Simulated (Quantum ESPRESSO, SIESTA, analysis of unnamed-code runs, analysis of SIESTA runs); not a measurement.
# Levels of V_O (site 2) in ZrO2 (P2_1/c), rung by rung (SIESTA), part 3 of 3

Question: at which Fermi levels does V_O (site 2) in ZrO2 (P2_1/c) change its charge, and how much of the answer depends on the basis and the k-points? The model is a cell of 96 host atoms with 1 O taken out.

SIESTA 5.4.2; SIESTA numerical-orbital DFT, PBEsol, DZP basis, PseudoDojo 0.4.1 potentials converted to PSML; charged supercells in a uniform background, point-charge correction with alignment at far sites.

So far. Step 4 (Band edges): The gap at this level is 3.29 eV. Step 5 (Relaxing each charge state): Against the host's sites the lattice moves most at charge +2 (0.28 Å); the smallest move among the states is 0.06 Å.

## 6. Corrections and levels

A charged cell interacts with its images and the background. The point-charge term, screened by the static dielectric constant, takes that out, and the potential far from the defect is aligned with the host's. Chemical potentials: O (O2 molecule) and Zr (hcp), run alike.

By state, in eV; the first energy still holds the atoms taken out or put in:

| charge | moment (μB) | energy over the host, electrons at the valence top | point-charge term | potential shift at far sites | its spread | correction |
| --- | --- | --- | --- | --- | --- | --- |
| −1 | 1 | 455.436 | 0.096 | 0.043 | 0.020 | 0.054 |
| 0 | 0 | 452.077 | 0.000 | - | - | 0.000 |
| +1 | 1 | 449.703 | 0.096 | -0.011 | 0.053 | 0.086 |
| +2 | 0 | 447.428 | 0.385 | -0.040 | 0.109 | 0.305 |

Potentials at atomic sites for charge −1, some of the atoms; distances and the model charge refer to the site on which the defect was built:

| atom | distance from that site (Å) | potential less the host's (eV) | point-charge model (eV) |
| --- | --- | --- | --- |
| Zr51 | 2.134 | 0.401 | 0.141 |
| O76 | 2.909 | 0.028 | 0.073 |
| O68 | 3.842 | 0.029 | 0.001 |
| O89 | 4.301 | -0.005 | -0.005 |
| O42 | 4.692 | -0.032 | -0.011 |
| O69 | 5.300 | 0.060 | -0.027 |
| O9 | 5.520 | 0.009 | -0.026 |
| O82 | 5.757 | -0.008 | -0.026 |
| Zr38 | 6.034 | 0.009 | -0.031 |
| Zr28 | 6.582 | 0.001 | -0.039 |
| Zr37 | 7.389 | -0.016 | -0.051 |

Over the charge states the far sites scatter by a standard deviation of up to 0.11 eV about the model, a measure of how poorly the alignment is known.

Limit set by the element alone; other compounds of these elements are not counted. Chemical potentials from the elements' reference states: O 0.00 eV, Zr -10.75 eV. Formation energies (O-rich), with the Fermi level at the valence top and at the conduction bottom (gap 3.29 eV):

| charge | at valence top (eV) | at conduction bottom (eV) | correction included (eV) |
| --- | --- | --- | --- |
| +2 | 1.88 | 8.45 | 0.31 |
| +1 | 3.94 | 7.22 | 0.09 |
| 0 | 6.23 | 6.23 | 0.00 |
| −1 | 9.64 | 6.35 | 0.05 |

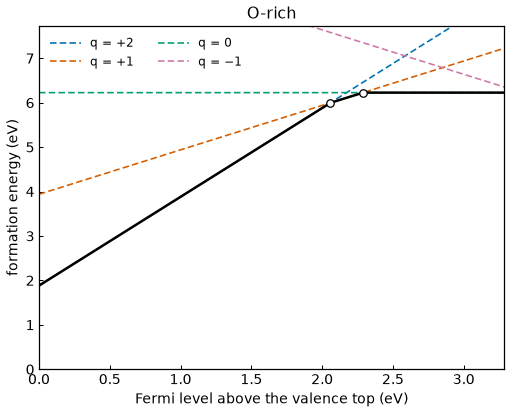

Formation energy against Fermi level; the thick line follows the lowest charge state and circles mark the transition levels.

Limit set by the element alone; other compounds of these elements are not counted. Chemical potentials from the elements' reference states: Zr 0.00 eV, O -5.38 eV. Formation energy by charge state (Zr-rich; gap 3.29 eV):

| charge | at valence top (eV) | at conduction bottom (eV) | correction included (eV) |
| --- | --- | --- | --- |
| +2 | -3.49 | 3.08 | 0.31 |
| +1 | -1.44 | 1.85 | 0.09 |
| 0 | 0.85 | 0.85 | 0.00 |
| −1 | 4.26 | 0.98 | 0.05 |

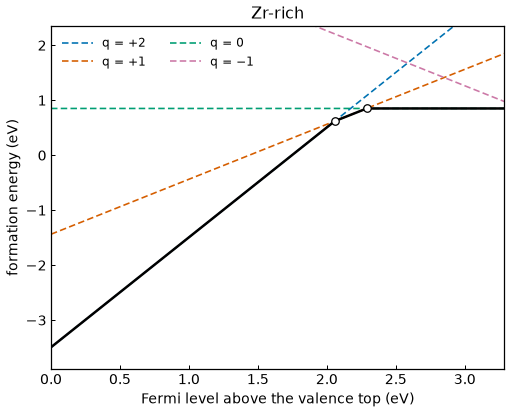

Formation energy against Fermi level; the thick line follows the lowest charge state and circles mark the transition levels.

So at this level: (+2/+1) at 2.06 eV (2.28 without the correction), (+1/0) at 2.29 eV (2.37 without the correction) and (0/−1) at 3.41 eV (3.36 without the correction), in a gap of 3.29 eV. (0/−1) lies outside the gap, so the charge beyond is not the lowest at any Fermi level in the gap, within the error of the correction.

## 7. SIESTA, PBEsol, DZP, energy shift 0.005 Ry, with orbitals at the vacancy, 2×2×2

The k-points change from one point at (¼, ¼, ¼) to 2×2×2 shifted by half a step on the same structures. A defect state disperses through its periodic images, and a carrier in a host band fills it differently at other k-points; both move the energies of the states that hold these electrons.

defect.fdf reads:

```
SystemName                      Zr32O63
SystemLabel                     defect
NumberOfSpecies                 3
NumberOfAtoms                   96
%block ChemicalSpeciesLabel
  1   40 Zr
  2    8 O
  3   -8 O_ghost
%endblock ChemicalSpeciesLabel
LatticeConstant                 1.0 Ang
%block LatticeVectors
    10.318322000    -0.000002000     0.001048000
    -0.000002000    10.502016000     0.000004000
    -1.748416000     0.000004000    10.455782000
%endblock LatticeVectors
AtomicCoordinatesFormat         Fractional
%block AtomicCoordinatesAndAtomicSpecies
     0.359820747     0.479298464     0.396129050  1
     0.357692834     0.272891332     0.144775211  1
     0.139426723     0.228218740     0.355281792  1
[... 46 atom lines left out ...]
     0.862498858     0.270251363     0.145716697  1
[... 1 atom line left out ...]
     0.641834154     0.017320567     0.101783232  1
[... 9 atom lines left out ...]
     0.637733327     0.228749781     0.854106440  1
[... 4 atom lines left out ...]
     0.724864361     0.378938056     0.730481262  2
[... 4 atom lines left out ...]
     0.863369732     0.977827890     0.394491897  1
[... 15 atom lines left out ...]
     0.538302981     0.577078858     0.918115216  2
[... 7 atom lines left out ...]
     0.723801471     0.370988721     0.491340674  3
%endblock AtomicCoordinatesAndAtomicSpecies
%block kgrid.MonkhorstPack
    2   0   0  0.50
    0   2   0  0.50
    0   0   2  0.50
%endblock kgrid.MonkhorstPack
XC.Functional                   GGA
XC.Authors                      PBEsol
PAO.BasisSize                   DZP
PAO.EnergyShift                 0.005 Ry
Mesh.Cutoff                     300 Ry
NetCharge                       2.0
OccupationFunction              FD
ElectronicTemperature           0.01 eV
MaxSCFIterations                150
SCF.MustConverge                true
SCF.Mixer.Method                Pulay
SCF.Mixer.Weight                0.2
SCF.Mixer.History               10
SCF.DM.Tolerance                1.0e-4
SCF.H.Tolerance                 1.0e-3 eV
WriteForces                     true
Charge.Mulliken                 end
SaveRho                         true
SaveElectrostaticPotential      true
Charge.Hirshfeld                end
Charge.Voronoi                  end
```

Command:

```console
$ OMP_NUM_THREADS=1 siesta defect.fdf > defect.out
```

The program printed:

```text
Version         : 5.4.2

                           ***********************
                           *  WELCOME TO SIESTA  *
                           ***********************

[...]
reinit: Reading from file defect.fdf

reinit: -----------------------------------------------------------------------
reinit: System Name: Zr32O63
reinit: -----------------------------------------------------------------------
reinit: System Label: defect
reinit: -----------------------------------------------------------------------

initatom: Reading input for the pseudopotentials and atomic orbitals ----------
Species number:   1 Atomic number:   40 Label: Zr
Species number:   2 Atomic number:    8 Label: O
Species number:   3 Atomic number:   -8 Label: O_ghost (floating PAOs)

[... pseudopotential checks and orbital generation ...]

prinput: Basis input

PAO.BasisType split

%block ChemicalSpeciesLabel
    1   40 Zr                      # Species index, atomic number, species label
    2    8 O                       # Species index, atomic number, species label
    3   -8 O_ghost                 # Species index, atomic number, species label
%endblock ChemicalSpeciesLabel

%block PAO.Basis                 # Define Basis set
# WARNING: This information might be incomplete!
Zr                    5                    # Species label, number of l-shells
 n=4   0   1                         # n, l, Nzeta
   3.360
   1.000
 n=5   0   2                         # n, l, Nzeta
   8.496      6.198
   1.000      1.000
 n=4   1   1                         # n, l, Nzeta
   3.882
   1.000
 n=5   1   1                         # n, l, Nzeta
   8.496
   1.000
 n=4   2   2                         # n, l, Nzeta
   6.844      4.603
[...]
2   -0.007498   -0.007383    0.006945
     3    0.002627    0.002076   -0.010086
[...]
95   -0.021384    0.034655    0.013122
    96   -0.007312    0.010390    0.006439
   Tot   -0.020011   -0.003963   -0.013432
   Max    0.037567
   Res    0.010838    sqrt( Sum f_i^2 / 3N )
   Max    0.037567    constrained
[...]
Stress tensor Voigt[x,y,z,yz,xz,xy] (kbar):      -12.12       -9.67       -6.00       -3.51       -3.43        1.81
(Free)E + p*V (eV/cell)   -72455.2111
Target enthalpy (eV/cell)   -72461.7621
[...]
siesta: Final energy (eV):
siesta:  Band Struct. =  -16957.398116
siesta:       Kinetic =   31442.772374
siesta:       Hartree =   13311.655874
siesta:         Exch. =  -14551.263801
siesta:         Corr. =   -1196.031748
siesta:   Exch.-corr. =  -15747.295548
siesta:  Ion-electron =  -59834.652432
siesta:       Ion-ion =  -41634.242364
siesta:         Total =  -72461.762097
siesta:         Fermi =      -5.987065
[...]
siesta: Stress tensor (static) (eV/Ang**3):
siesta:    -0.007565    0.001131   -0.002142
siesta:     0.001131   -0.006035   -0.002189
siesta:    -0.002142   -0.002189   -0.003745
[...]
siesta: Cell volume =       1133.041059 Ang**3
[...]
siesta: Pressure (static):
siesta:                Solid            Molecule  Units
siesta:           0.00006297          0.00006460  Ry/Bohr**3
siesta:           0.00578175          0.00593099  eV/Ang**3
siesta:           9.26338976          9.50249851  kBar
[...]
mulliken: Qtot =      760.000

Mulliken Atomic Populations:
Atom #   charge [q] valence [e]  Species
     1     1.548601   10.451399  Zr
     2     1.549848   10.450152  Zr
     3     1.553844   10.446156  Zr
[...]
5    -0.697066    6.697066  O
     6    -0.693678    6.693678  O
     7    -0.808602    6.808602  O
[...]
86     1.557239   10.442761  Zr
    87     1.459682   10.540318  Zr
[...]
94    -0.695767    6.695767  O
    95    -0.702244    6.702244  O
    96     5.960983    0.039017  O_ghost
 Total     8.000000

[...]
Job completed
```

On the kept structures the largest force at this level is 0.06 eV/Å, so they are close to rest here too.

By state, in eV; the first energy still holds the atoms taken out or put in:

| charge | moment (μB) | energy over the host, electrons at the valence top | point-charge term | potential shift at far sites | its spread | correction |
| --- | --- | --- | --- | --- | --- | --- |
| 0 | 0 | 452.072 | 0.000 | - | - | 0.000 |
| +2 | 0 | 447.428 | 0.385 | -0.040 | 0.109 | 0.305 |

## 8. SIESTA, PBEsol, DZP, energy shift 0.02 Ry, with orbitals at the vacancy, k = ¼

The orbitals' energy shift goes from 0.005 to 0.02 Ry on the same structures. A larger shift confines the orbitals more: the run is cheaper, and the tails that carry anions and vacancy electrons are cut.

Edit defect.fdf of step 7 so:

```diff
@@ -36,5 +36,5 @@
 %block kgrid.MonkhorstPack
-    2   0   0  0.50
-    0   2   0  0.50
-    0   0   2  0.50
+    1   0   0  0.25
+    0   1   0  0.25
+    0   0   1  0.25
 %endblock kgrid.MonkhorstPack
@@ -43,3 +43,3 @@
 PAO.BasisSize                   DZP
-PAO.EnergyShift                 0.005 Ry
+PAO.EnergyShift                 0.02 Ry
 Mesh.Cutoff                     300 Ry
```

The program printed:

```text
Version         : 5.4.2

                           ***********************
                           *  WELCOME TO SIESTA  *
                           ***********************

[...]
reinit: Reading from file defect.fdf

reinit: -----------------------------------------------------------------------
reinit: System Name: Zr32O63
reinit: -----------------------------------------------------------------------
reinit: System Label: defect
reinit: -----------------------------------------------------------------------

initatom: Reading input for the pseudopotentials and atomic orbitals ----------
Species number:   1 Atomic number:   40 Label: Zr
Species number:   2 Atomic number:    8 Label: O
Species number:   3 Atomic number:   -8 Label: O_ghost (floating PAOs)

[... pseudopotential checks and orbital generation ...]

prinput: Basis input

PAO.BasisType split

%block ChemicalSpeciesLabel
    1   40 Zr                      # Species index, atomic number, species label
    2    8 O                       # Species index, atomic number, species label
    3   -8 O_ghost                 # Species index, atomic number, species label
%endblock ChemicalSpeciesLabel

%block PAO.Basis                 # Define Basis set
# WARNING: This information might be incomplete!
Zr                    5                    # Species label, number of l-shells
 n=4   0   1                         # n, l, Nzeta
   2.979
   1.000
 n=5   0   2                         # n, l, Nzeta
   7.167      5.579
   1.000      1.000
 n=4   1   1                         # n, l, Nzeta
   3.394
   1.000
 n=5   1   1                         # n, l, Nzeta
   7.167
   1.000
 n=4   2   2                         # n, l, Nzeta
   5.557      4.040
[...]
(Free)E + p*V (eV/cell)   -72484.8790
Target enthalpy (eV/cell)   -72429.6257
[...]
siesta: Final energy (eV):
siesta:  Band Struct. =  -15603.235024
siesta:       Kinetic =   31440.796321
siesta:       Hartree =   13339.124516
siesta:         Exch. =  -14548.766734
siesta:         Corr. =   -1195.586084
siesta:   Exch.-corr. =  -15744.352817
siesta:  Ion-electron =  -58533.497464
siesta:       Ion-ion =  -42931.696264
siesta:         Total =  -72429.625708
siesta:         Fermi =      -4.137972
[...]
siesta: Atomic forces (eV/Ang):
siesta:      1    0.076691   -0.042651    0.126397
siesta:      2    0.046121    0.011196    0.084696
siesta:      3   -0.048623   -0.034978   -0.119744
[...]
siesta:     95   -0.058927    0.019436   -0.150902
siesta:     96    0.026996    0.050454   -0.004918
siesta: ----------------------------------------
siesta:    Tot    0.004340    0.000741    0.027061
[...]
siesta: Stress tensor (static) (eV/Ang**3):
siesta:     0.047995    0.001039   -0.000677
siesta:     0.001039    0.047132   -0.002342
siesta:    -0.000678   -0.002342    0.051169
[...]
siesta: Cell volume =       1133.041059 Ang**3
[...]
siesta: Pressure (static):
siesta:                Solid            Molecule  Units
siesta:          -0.00053112         -0.00052380  Ry/Bohr**3
siesta:          -0.04876544         -0.04809283  eV/Ang**3
siesta:         -78.13084873        -77.05321435  kBar
[...]
mulliken: Qtot =      760.000

Mulliken Atomic Populations:
Atom #   charge [q] valence [e]  Species
     1     0.874173   11.125827  Zr
     2     0.877785   11.122215  Zr
     3     0.871456   11.128544  Zr
[...]
5    -0.394333    6.394333  O
     6    -0.391678    6.391678  O
     7    -0.437490    6.437490  O
[...]
86     0.885842   11.114158  Zr
    87     0.868528   11.131472  Zr
[...]
94    -0.396020    6.396020  O
    95    -0.392215    6.392215  O
    96     5.963418    0.036582  O_ghost
 Total     8.000000

[...]
Job completed
```

On the kept structures the largest force at this level is 0.33 eV/Å, so they are not at rest here, and a relaxation would lower the states by unlike amounts.

The kept cell is not at rest at this level: the host stands at -9 GPa, against -0.1 GPa at the first level, which bears on gap and formation energies.

By state, in eV; the first energy still holds the atoms taken out or put in:

| charge | moment (μB) | energy over the host, electrons at the valence top | point-charge term | potential shift at far sites | its spread | correction |
| --- | --- | --- | --- | --- | --- | --- |
| −1 | 1 | 455.273 | 0.096 | 0.035 | 0.020 | 0.061 |
| 0 | 0 | 451.923 | 0.000 | - | - | 0.000 |
| +1 | 1 | 449.521 | 0.096 | -0.018 | 0.052 | 0.078 |
| +2 | 0 | 447.201 | 0.385 | -0.047 | 0.108 | 0.291 |

Against the first level the gap goes from 3.29 to 3.28 eV, and the level that moves most, (+2/+1), from 2.06 to 2.11 eV.

## 9. Side by side

Gap and levels in eV, each above its own valence top:

| level of method | gap | (+2/+1) | (+1/0) | (0/−1) | (+2/0) | runs |
| --- | --- | --- | --- | --- | --- | --- |
| SIESTA, PBEsol, DZP, energy shift 0.005 Ry, with orbitals at the vacancy, k = ¼ | 3.29 | 2.06 | 2.29 | 3.41 | - | relaxations |
| SIESTA, PBEsol, DZP, energy shift 0.005 Ry, with orbitals at the vacancy, 2×2×2 | 3.29 | - | - | - | 2.17 | single points |
| SIESTA, PBEsol, DZP, energy shift 0.02 Ry, with orbitals at the vacancy, k = ¼ | 3.28 | 2.11 | 2.32 | 3.41 | - | single points |

Values below zero or above the gap of their row lie outside the gap.

Formation energies in eV with the Fermi level at the valence top and the elements as references, each run at its own level:

| level of method | +2 | +1 | 0 | −1 |
| --- | --- | --- | --- | --- |
| SIESTA, PBEsol, DZP, energy shift 0.005 Ry, with orbitals at the vacancy, k = ¼ | 1.88 | 3.94 | 6.23 | 9.64 |
| SIESTA, PBEsol, DZP, energy shift 0.005 Ry, with orbitals at the vacancy, 2×2×2 | 1.88 | - | 6.22 | - |
| SIESTA, PBEsol, DZP, energy shift 0.02 Ry, with orbitals at the vacancy, k = ¼ | 2.65 | 4.76 | 7.08 | 10.50 |

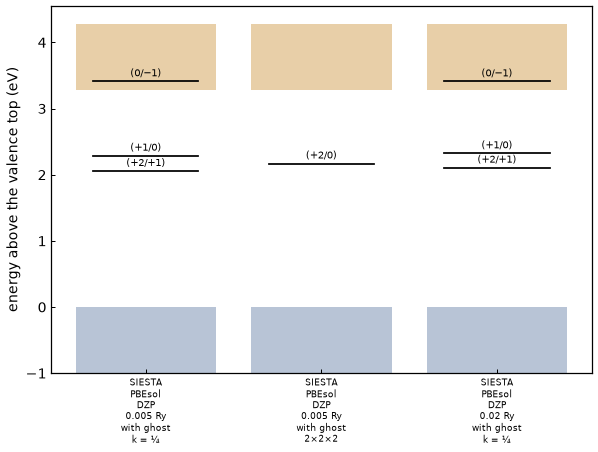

Transition levels between the valence band (below) and the conduction band (above), by level of method.

## 10. Summary of results

```json
{"gap of the host (SIESTA, PBEsol)": "3.29 eV", "largest shift of a level that keeps clear of the band edges, SIESTA, PBEsol, DZP, energy shift 0.02 Ry, with orbitals at the vacancy, k = ¼": "0.05 eV", "level (plus 2/plus 1), SIESTA, PBEsol, DZP, energy shift 0.005 Ry, with orbitals at the vacancy, k = ¼": "2.06 eV above the valence top", "level (plus 1/0), SIESTA, PBEsol, DZP, energy shift 0.005 Ry, with orbitals at the vacancy, k = ¼": "2.29 eV above the valence top", "level (0/minus 1), SIESTA, PBEsol, DZP, energy shift 0.005 Ry, with orbitals at the vacancy, k = ¼": "3.41 eV above the valence top, near a band edge before or after the correction", "level (plus 2/0), SIESTA, PBEsol, DZP, energy shift 0.005 Ry, with orbitals at the vacancy, 2×2×2": "2.17 eV above the valence top"}
```

**Reading.** At the level trusted most (SIESTA, PBEsol, DZP, energy shift 0.005 Ry, with orbitals at the vacancy, 2×2×2) the charge changes at 2.17 eV (+2/0) above the valence top, in a gap of 3.29 eV. Charge +1 was not obtained at that level, so a level that spans it is only the mean of the two that it hides, and no sign that this charge is unstable. Going to PBEsol, DZP, energy shift 0.02 Ry, with orbitals at the vacancy, k = ¼ moves the levels that keep clear of the band edges by at most 0.05 eV. Missing from later rungs, so that levels that rest on them could not be compared there: charge −1 with moment 1 μB in SIESTA, PBEsol, DZP, energy shift 0.005 Ry, with orbitals at the vacancy, 2×2×2 (time limit) and charge +1 with moment 1 μB in SIESTA, PBEsol, DZP, energy shift 0.005 Ry, with orbitals at the vacancy, 2×2×2 (time limit). The formation energy turns negative for some Fermi levels (Zr-rich), which would push the Fermi level away from there. Only the charges −1, 0, +1 and +2 were placed; others may be stable too. Keep in mind: PBEsol makes the gap too small and tends to spread out bound carriers; where a gas molecule sets a chemical potential or the host's formation energy, its binding is uncorrected.

[Logs are printed without paths, hosts, clocks, repeated set-up lines and the standing remarks that a program may print on its own settings, such as how far it seeks lower states.]

[Hosts, paths, dates, database ids (printed as entryN), source tags and the programs' standing remarks are cut or masked in the printed files.]

[For some hosts the program warned that the k-mesh of the response run may be too coarse for force constants and the static dielectric constant; such warnings are not shown here.]

[Charge tables in the logs are Mulliken or Hirshfeld populations, whose sizes and signs can differ; where basis functions stand at a vacancy, SIESTA counts their charge against the missing atom's valence.]

[In relaxation paths of CP2K, step 0 can be the structure after the first move, since the trajectory file begins there, and the last row can be the final structure solved once more.]

[This study's Quantum ESPRESSO runs used version 7.5.]
